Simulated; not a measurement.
# Charge state 0 of N_i (6-fold void) in AlN (F-43m), part 2 of 2

One charge state (0) of a self-interstitial in AlN (F-43m), run in a cell of 54 host atoms with 1 N put in.

Plane-wave PAW DFT, r2SCAN; relaxation and single points of a defect supercell.

So far: The structure; Relaxation, r2SCAN.

## 2. Relaxation, r2SCAN (continued)

Level of this step: plane-wave PAW DFT, r2SCAN; relaxation of all atoms of a defect supercell.

The steps of the relaxation:

| step | energy less that of the first step (eV) | largest force component (eV/Å) |
| --- | --- | --- |
| 1 | 0.0000 | 6.5938 |
| 2 | -2.7764 | 3.6668 |
| 3 | -4.2489 | 1.1227 |
| 4 | -4.6246 | 1.0743 |
| 5 | -4.7962 | 0.8790 |
| 6 | -5.1115 | 1.6704 |
| 7 | -5.5744 | 1.8280 |
| 8 | -6.1968 | 2.5176 |
| 9 | -6.9329 | 1.1662 |
| 10 | -7.0607 | 0.3613 |
| 11 | -6.9508 | 0.9465 |
| 12 | -7.0850 | 0.0784 |
| 13 | -7.0704 | 0.2469 |
| 14 | -7.0869 | 0.0247 |
| 15 | -7.0870 | 0.0131 |

Relaxation steps 11, 13 were tried and not accepted.

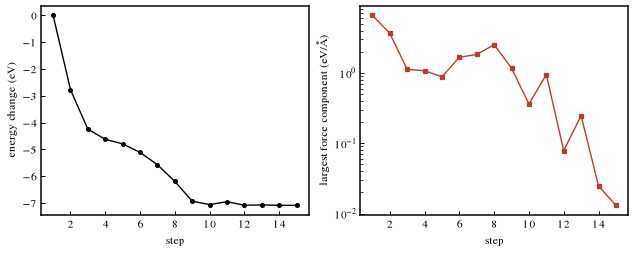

Energy and largest force along the relaxation.

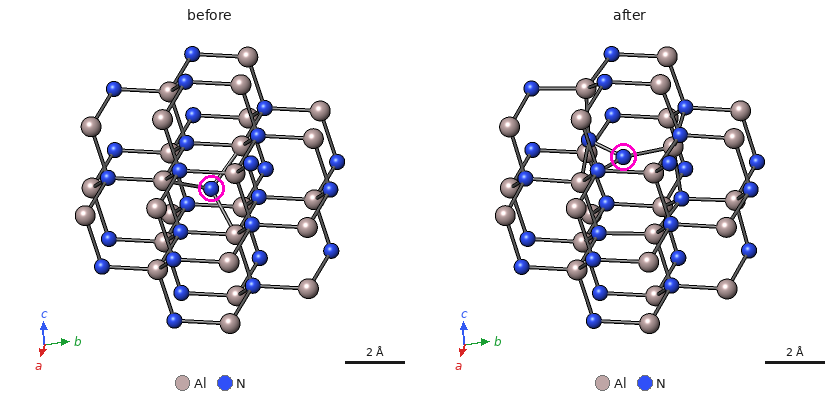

Before and after: the atoms that start within 5 Å of the centre. N55, which moves most, is ringed if it is among them.

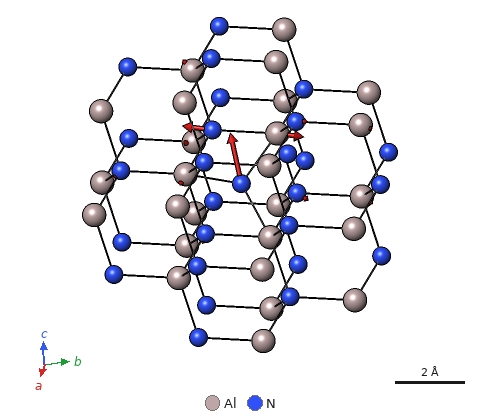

Displacements in the relaxation from the typed sites near the centre, exaggerated, the mean shift taken out; the longest in the cell stands for 1.08 Å.

The atoms that moved most (Å, from the sites as typed, ahead of the random displacement, the mean shift of all atoms taken out):

| atom | dx | dy | dz | length |
| --- | --- | --- | --- | --- |
| N55 | 0.639 | 0.332 | -0.805 | 1.080 |
| N40 | -0.292 | 0.324 | -0.358 | 0.564 |
| Al45 | 0.214 | -0.254 | 0.260 | 0.422 |
| N44 | 0.008 | -0.112 | 0.106 | 0.154 |
| Al41 | 0.019 | 0.077 | -0.091 | 0.121 |
| N46 | 0.081 | -0.028 | 0.083 | 0.119 |
| Al39 | -0.078 | -0.016 | -0.079 | 0.112 |
| Al3 | -0.075 | 0.048 | 0.059 | 0.107 |

The largest force component ends at 0.0131 eV/Å, within the tolerance of 0.02 eV/Å. The energy fell by 7.09 eV, counted from the randomly displaced start.

Neighbours of N55 at the end:

| atom | distance (Å) |
| --- | --- |
| N40 | 1.363 |
| Al45 | 1.739 |
| Al3 | 1.877 |
| Al39 | 2.533 |
| N44 | 2.543 |
| N46 | 2.610 |
| Al41 | 2.650 |
| N2 | 2.727 |

Among the atoms that came to bonding distance: N40–N55 1.36 Å (from 1.81).

## 3. Single point

The relaxed structure is kept and the sampling changed to a 2×2×2 shifted mesh. This run also reports how far each state near the gap is spread, and the spin density at the nuclei.

The sampling is now a 2×2×2 shifted mesh.

Contents of q0_M1.point/input.yaml:

```yaml
crystal:
  checkpoint: "../q0_M1.relax.run"
  host: checkpoint
basis:
  ecutwfc: 500
  xc_grid: 2
hamiltonian:
  xc: r2scan
kpoints:
  mp_grid: { grid: [2, 2, 2], shift: [0.5, 0.5, 0.5] }
magnetization:
  spin_polarized: true
  initial_magnetization: 1
  spin_locking: { lock_magnetization: hard }
scf:
  occupations: { method: fermi_dirac, width: 0.01 }
  max_iter: 100
output:
  forces: true
  eigenvalues: true
  charged_corrections:
    epsilon: 4.64
    static_epsilon: 8.52
    defect_position: [0.875, 0.208333, 0.208333]
  eigenstates: { localisation: true }
  populations: true
  efg: {}
checkpoint:
  read: "../q0_M1.relax.run"
  write: "../q0_M1.point.run"
  compress: false
  write_wavefunctions: false
  write_every: 100000
```

The run is started by

```
dft run input.yaml --threads 4 --pin off --max-ram 7536MiB --backend cpu --events-out ev --progress --plain --runs-dir out
```

Numbers of over 12 decimals in the logs are rounded to 6 here.

The log of the run:

```text
[...]
crystal.checkpoint: the structure is that of <dir>, a `relax` run, at its step 15: its result, under r2scan at a charge of 0 e; 55 atoms read, 0 with a starting moment; crystal.structure_sha256 for this input is
[...]
Crystal: 55 atoms, lattice volume = 563.217 Å³
Basis set: ecut = 500 eV, 14331 PW (Γ), exchange–correlation on 144×144×144 points (8 copies of the dense FFT grid, shifted against one another)
Bands: 166, of which v1, the nominal top of the filled ones, is band 111 counted from 1 (110 counted from 0)
Symmetry: 1 space group operations
[...]
k-points: 4 of 8 (time reversal used)
[...]
Stability of the state it starts from, as read at its close in the collinear treatment: not read, because the mixer in use, unlike msr1, does not test its closes by its own steps (another_mixer); its run was given moments
Starting moments: Σ|m| = 1 μB on 55 of 55 sites; this step starts from the density that it was given
[...]
SCF iter   9: F=-25447.378266 eV  HF=-25447.378266 eV  |F-HF|=9.68e-10  |Δ(HF+E_count)|=   6.55e-8  Δρ=1.78e-6 (↑1.67e-6 ↓1.78e-6)  dr2=4.27e-8  dr2_τ=6.63e-10  dr2_m=5.61e-10  M=1.000 μB ∫|m|=1.135 μB  ethr=4.52e-11  ⟨swp⟩=13.6  Hψ=6590  notcnv=0
SCF 1 converged in 9 iterations: F = -25447.378266 eV  dr2 = 4.27e-8
[...]
this state was not tested for a lower state beside it, because the mixer in use, unlike msr1, does not test its closes by its own steps (another_mixer; see scf.mixing.algorithm and scf.lower_state_search)
SCF converged after 9 iterations
Magnetization: 1.0000 μB (111.0000 up, 110.0000 down)
Absolute magnetization: 1.1388 μB (∫|ρ↑−ρ↓|, with the PAW one-centre terms)
[...]
Per-site moments (μB) at R_I (Å): [(4.1922026950055315e-6, 0.774580), (0.00596034, 0.764794), (-0.00218792, 0.774374), [... 52 left out ...]
Free energy (F): -25447.378266 eV
[...]
Internal energy: -25447.378266 eV  (E = F + TS)
E sigma→0 (E₀):  -25447.378266 eV
Fermi energy:    9.312347 (↑ 9.766904, ↓ 9.312347) eV
[...]
--- Forces (eV/Å), atoms counted from 1 ---
  atom   1  Al     0.04986945     0.03239049     0.03302271
  atom   2  N     -0.10177651    -0.03273694    -0.05644597
  atom   3  Al     0.06224959     0.00965468     0.00263122
  [... 3 atoms left out ...]
  atom   7  Al     0.01953252     0.03782480     0.05407656
  atom   8  N     -0.03578346    -0.03881479    -0.01635615
  atom   9  Al     0.04184961     0.04517730     0.01351842
  [... 28 atoms left out ...]
  atom  38  N     -0.06248646    -0.06471238    -0.03703636
  [... 1 atom left out ...]
  atom  40  N     -0.18643863    -0.13606505    -0.12282873
  [... 3 atoms left out ...]
  atom  44  N     -0.03573963    -0.07462113    -0.04937388
  atom  45  Al    -0.00830827     0.10653172    -0.04362875
  [... 9 atoms left out ...]
  atom  55  N      0.14447822     0.04477084     0.16725624
  max |Σ_I F_I| component: 5.06e-2 eV/Å
--- PAW observables at the nuclei: V_zz in 10²¹ V/m², potentials from the cell's mean, atoms counted from 1 ---
  [... 2 lines on atoms farther from the defect left out ...]
  atom   2  N  V_zz =    -1.050575   η = 0.4110   by run symmetry: allowed
            electrostatic potential = -516.934087 V   contact ρ = 1409.069436 e/Å³   contact ρ_s (e/Å³): all electrons +0.017462, valence +0.025927
  atom   3  Al V_zz =    -2.350852   η = 0.8374   by run symmetry: allowed
[...]
atom   7  Al V_zz =    -0.648747   η = 0.9495   by run symmetry: allowed
[...]
atom   8  N  V_zz =    +0.208942   η = 0.8285   by run symmetry: allowed
[...]
atom   9  Al V_zz =    +0.647734   η = 0.5631   by run symmetry: allowed
[...]
atom  38  N  V_zz =    -0.265654   η = 0.0716   by run symmetry: allowed
[...]
atom  40  N  V_zz =    +7.744170   η = 0.8789   by run symmetry: allowed
[...]
atom  44  N  V_zz =    -2.242246   η = 0.6099   by run symmetry: allowed
[...]
atom  45  Al V_zz =    +1.383943   η = 0.9588   by run symmetry: allowed
[...]
atom  55  N  V_zz =    -9.685489   η = 0.1730   by run symmetry: allowed
[...]
--- Band table (eV; the first three rows and the last of 8) ---
[...]
[... further k-points left out ...]
--- Löwdin populations: 55 sites ---
  site symbol       q [e]    m [muB]
     0     Al      1.8722    -0.0002
     1      N      6.0645     0.0059
     2     Al      1.8312    -0.0120
  [... 3 atoms left out ...]
     6     Al      1.8518    -0.0024
     7      N      6.0599    -0.0008
     8     Al      1.8542    -0.0026
  [... 28 atoms left out ...]
    37      N      6.0530    -0.0004
  [... 1 atom left out ...]
    39      N      5.6611     0.1855
  [... 3 atoms left out ...]
    43      N      6.0670     0.0338
    44     Al      1.8656    -0.0164
  [... 9 atoms left out ...]
    54      N      5.4923     0.7005
  spilling = 0.008548 (of n_electrons = 221.000000)
```

Elapsed: 1.7 min, on 4 threads of Arm Neoverse V1, shared host; peak memory 2.9 GiB; 6.7 min of CPU time.

Reading the cycles: dr2 is the Hartree energy of the density residual (eV), the measure of convergence; HF is the Harris–Foulkes estimate of the energy, which meets the free energy F at convergence.

Under r2SCAN at a 2×2×2 shifted mesh the largest force component on this structure is 0.19 eV/Å, so it isn't at rest in these settings.

States next to the filling edge at the first k-point, on the run's own zero (eigenstates.tsv). The participation number counts the atoms that a state is spread over, of 55; bands count from 0.

| spin | band | energy (eV) | occupation | participation | largest share on | share |
| --- | --- | --- | --- | --- | --- | --- |
| down | 104 | 6.488 | 1.00 | 29.7 | N48 | 0.06 |
| down | 105 | 6.526 | 1.00 | 31.4 | N44 | 0.06 |
| down | 106 | 6.584 | 1.00 | 27.5 | N52 | 0.09 |
| down | 107 | 6.736 | 1.00 | 31.8 | N10 | 0.05 |
| down | 108 | 6.768 | 1.00 | 30.1 | N12 | 0.06 |
| down | 109 | 8.253 | 1.00 | 4.5 | N55 | 0.33 |
| down | 110 | 10.096 | 0.00 | 3.2 | N55 | 0.53 |
| down | 111 | 11.705 | 0.00 | 33.9 | Al45 | 0.10 |
| down | 112 | 11.956 | 0.00 | 48.1 | Al49 | 0.04 |
| down | 113 | 12.057 | 0.00 | 48.5 | Al19 | 0.03 |
| down | 114 | 12.228 | 0.00 | 51.5 | Al25 | 0.03 |
| up | 105 | 6.511 | 1.00 | 32.7 | N12 | 0.05 |
| up | 106 | 6.543 | 1.00 | 31.6 | N12 | 0.07 |
| up | 107 | 6.725 | 1.00 | 31.0 | N10 | 0.06 |
| up | 108 | 6.759 | 1.00 | 29.7 | N12 | 0.06 |
| up | 109 | 7.988 | 1.00 | 4.4 | N55 | 0.36 |
| up | 110 | 8.040 | 1.00 | 4.3 | N55 | 0.39 |
| up | 111 | 11.696 | 0.00 | 33.5 | Al45 | 0.10 |
| up | 112 | 11.939 | 0.00 | 48.3 | Al49 | 0.03 |
| up | 113 | 12.046 | 0.00 | 48.3 | Al19 | 0.03 |
| up | 114 | 12.214 | 0.00 | 51.5 | Al25 | 0.03 |
| up | 115 | 12.645 | 0.00 | 48.5 | Al39 | 0.03 |

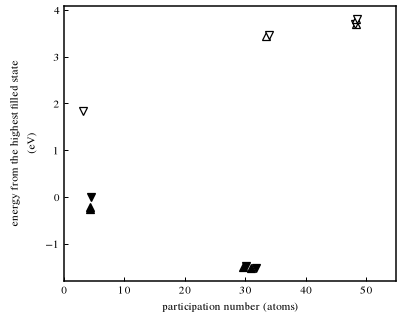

States next to the filling edge at the first k-point: energy against spread. Filled marks are occupied, open marks empty; triangles up and down are the spins.

Under r2SCAN at the first k-point of a 2×2×2 shifted mesh, the highest filled state is spin down, spread over 5 of 55 atoms, and the lowest empty one, 1.84 eV above it, is spin down, spread over 3 of 55 atoms.

Löwdin populations of the atoms near the centre, and their excess over far atoms of the same element, which can also hold differences between inequivalent host sites (the log counts sites from 0):

| atom | distance from the centre (Å) | electrons | excess |
| --- | --- | --- | --- |
| N55 | 1.08 | 5.492 | -0.570 |
| Al7 | 1.80 | 1.852 | -0.017 |
| Al3 | 1.86 | 1.831 | -0.038 |
| N2 | 1.88 | 6.065 | 0.003 |
| N44 | 1.95 | 6.067 | 0.005 |
| Al45 | 2.04 | 1.866 | -0.003 |
| N40 | 2.19 | 5.661 | -0.401 |
| Al9 | 2.80 | 1.854 | -0.015 |

The largest moments in the atoms' spheres: N55 0.33, N40 0.10, N46 0.04, N44 0.03, N52 0.02, N54 0.01 μB.

Isotropic hyperfine couplings from the contact spin densities (Fermi contact term with core polarisation, no dipolar part), the largest:

| atom | isotope | distance from the centre (Å) | contact spin density (e/Å³) | A (MHz) |
| --- | --- | --- | --- | --- |
| Al41 | 27Al | 3.69 | 0.393 | 67.9 |
| Al39 | 27Al | 2.93 | 0.308 | 53.2 |
| N55 | 14N | 1.08 | 0.783 | 37.5 |
| Al45 | 27Al | 2.04 | -0.176 | -30.5 |
| Al3 | 27Al | 1.86 | -0.0744 | -12.9 |
| Al51 | 27Al | 4.24 | 0.0649 | 11.2 |
| N46 | 14N | 2.92 | 0.207 | 9.9 |
| Al49 | 27Al | 3.65 | 0.0529 | 9.1 |
| N40 | 14N | 2.19 | 0.163 | 7.8 |
| N44 | 14N | 1.95 | 0.148 | 7.1 |

From the caveats of place-levels on the r2SCAN run of this state at a 2×2×2 shifted mesh, each cut to its opening words:

- charge 0 (1 μB): flagged: stability check not made

## 4. Summary of results

```yaml
charge: 0
total_moment: 1.00 μB, locked in the input
energy_gained_in_the_first_finished_relaxation_of_this_state_as_set_up: 7.09 eV, from the start as set up
largest_displacement_from_the_places_given_at_the_start: 1.08 Å
neighbours_of_n55: N 1.36, Al 1.74, Al 1.88, Al 2.53, N 2.54, N 2.61, Al 2.65 Å
highest_filled_state_at_the_first_k_point: spin down, spread over 5 of 55 atoms
lowest_empty_state_at_the_first_k_point: 1.84 eV above it, spin down, spread over 3 of 55 atoms
```

**Reading.** At charge 0 the cell relaxes by 7.09 eV from its start (a figure that depends in part on that start) in its first finished relaxation; after the last one (r2SCAN) atoms stand up to 1.08 Å from the places given at the start; at the first k-point the highest filled state is spread over 5 of 55 atoms and the lowest empty one lies 1.84 eV above it. place-levels (r2SCAN) holds charge 0 at 1 μB, and puts (+1/0) at 1.85 eV and (0/−1) at 2.59 eV above the valence top, with a gap of 3.93 eV. The energy fell by 7.087 eV from the randomly displaced start; against the sites as typed, N55 ends farthest off, by 1.08 Å, once the mean shift is taken out. N55 ends 1.08 Å from where it was put, so the defect's name tells the start alone. Keep in mind: r2SCAN makes the gap too small and tends to spread out bound carriers; force components of up to 0.19 eV/Å remain in a run at the final settings.

[Logs are printed without paths, hosts, clocks, repeated set-up lines and the standing remarks that a program may print on its own settings, such as how far it seeks lower states.]

[Hosts, paths, dates, database ids (printed as entryN), source tags and the programs' standing remarks are cut or masked in the printed files.]

[A defect's name tells the site on which it was built; relaxed atoms can leave that site.]

[For some hosts the program warned that the k-mesh of the response run may be too coarse for force constants and the static dielectric constant; such warnings are not shown here.]
